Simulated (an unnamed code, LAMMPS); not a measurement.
# Settings and their price: glassy 68P2O5-32SrO (mol %) (103 atoms)

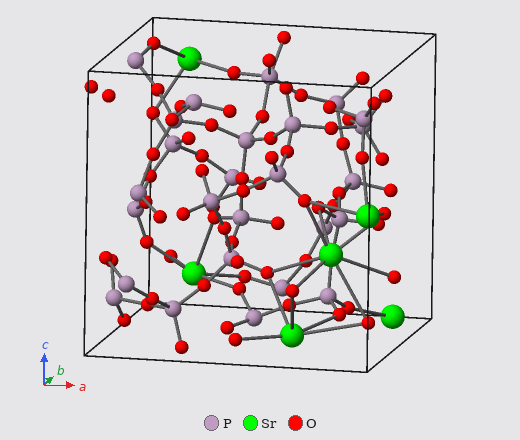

The cell (phosphorus pink, strontium green, oxygen red). Bonds to atoms that aren't drawn are left out. Some periodic images of atoms are drawn too.

Density of this cell: 2.84 g/cm³. The cell holds 103 atoms: 26 P, 6 Sr and 71 O. Its edges and angles: a = 11.299 Å, b = 11.299 Å, c = 11.299 Å, α = 90.0°, β = 90.0°, γ = 90.0°. 103 atoms (26 P, 6 Sr, 71 O) placed at random at 2.76 g/cm³, melted at 4000 K for 10 ps at fixed volume with the Morse and Coulomb pair potential with partial charges (Pedone, Malavasi, Menziani, Cormack and Segre, J. Phys. Chem. B 110, 11780 (2006)). Quenched from 4000 K to 300 K at 50 K/ps and fixed volume, held 10 ps at zero pressure.

Geometry: as built.

Reference run: Kohn-Sham DFT, PBE, PAW (set soft_2), plane waves (unnamed code), cutoff 420 eV, Γ point, gaussian smearing of 0.05 eV.

```
r.m.s. force component                           : 1.683 eV/Å
pressure                                         : 1.942 GPa
gap (highest filled to lowest empty level) : 0.71 eV
SCF cycles                                       : 11
time                                             : 15 s on 8 threads of Arm Neoverse V2, shared host
```

**Question.** The same geometry is run again with each of these changes. How far do the results move, and how long does each run take?
- cutoff 500 eV
- support functions low
- norm-conserving potentials (1240 eV)
- cutoff 350 eV
- functional BLYP
- r2SCAN+rVV10 (500 eV)
- scf.mixing.algorithm = "anderson", scf.mixing.beta = 0.1, scf.mixing.ndim = 16 and total_charge = 1

Differences are against the plane-wave reference (Kohn-Sham DFT, PBE, PAW (set soft_2), plane waves), whose r.m.s. force component is 1.68 eV/Å. Energies are set beside the reference only for runs with its functional, potentials and electron count. The program adds a Pulay correction for the finite basis to its stress, so pressure follows the cutoff otherwise than in a code without one. Times are for 8 threads of Arm Neoverse V2, shared host. The reference's time includes grids, which some other runs skip.

| run | Δ force, r.m.s. (meV/Å) | share of r.m.s. force (%) | Δ energy (meV/atom) | Δ pressure (GPa) | Δ gap (eV) | cycles | time | host memory (GiB) |
| --- | --- | --- | --- | --- | --- | --- | --- | --- |
| reference | - | - | - | - | - | 11 | 15 s | 2.0 |
| cutoff 500 eV | 1.08 | 0.064 | -3.51 | 0.0176 | 0.0011 | 11 | 18 s | 2.5 |
| support functions low | 1.28 | 0.0759 | -5.40 | 0.0113 | 6.0e-4 | 13 | 89 s | 4.1 |
| norm-conserving potentials (1240 eV) | 15.1 | 0.896 | - | 0.0436 | -0.0187 | 13 | 61 s | 7.2 |
| cutoff 350 eV | 7.11 | 0.422 | 57.9 | -0.106 | -0.0085 | 11 | 12 s | 1.6 |
| functional BLYP | 34.1 | 2.03 | - | 1.47 | 0.0471 | 11 | 14 s | 2.0 |
| r2SCAN+rVV10 (500 eV) | 229 | 13.6 | - | -6.06 | 0.581 | 11 | 78 s | 5.2 |
| scf.mixing.algorithm = "anderson", scf.mixing.beta = 0.1, scf.mixing.ndim = 16 and total_charge = 1 | 244 | 14.5 | - | - | - | 58 | 33 s | 2.0 |

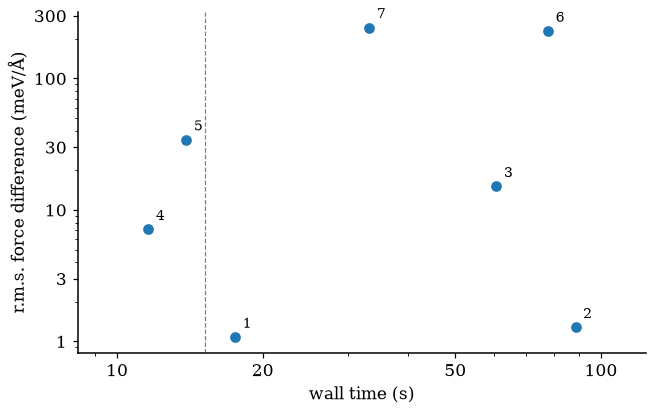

Force difference from the reference against wall time; the dashed line marks the reference's time. Points: 1 cutoff 500 eV; 2 support functions low; 3 norm-conserving potentials (1240 eV); 4 cutoff 350 eV; 5 functional BLYP; 6 r2SCAN+rVV10 (500 eV); 7 scf.mixing.algorithm = "anderson", scf.mixing.beta = 0.1, scf.mixing.ndim = 16 and total_charge = 1.

Among the changes of functional, dispersion, potentials or spin set against this reference, r2SCAN+rVV10 (500 eV) moves the forces most, by 229 meV/Å r.m.s. (14 %). Among numerical settings the force difference runs from 1.1 meV/Å (cutoff 500 eV) to 7.1 meV/Å (cutoff 350 eV). At 103 atoms the run with support functions low takes roughly 5.8 times the time of plane waves (whose run also made extra analyses, so the like-for-like ratio is larger), in 13 SCF cycles against 11. Differences between support functions and plane waves include what basis error the plane-wave run still has. 

[Logs are printed without paths, hosts, clocks, repeated set-up lines and the standing remarks that a program may print on its own settings, such as how far it seeks lower states.]

[Hosts, paths, dates, database ids (printed as entryN), source tags and the programs' standing remarks are cut or masked in the printed files.]
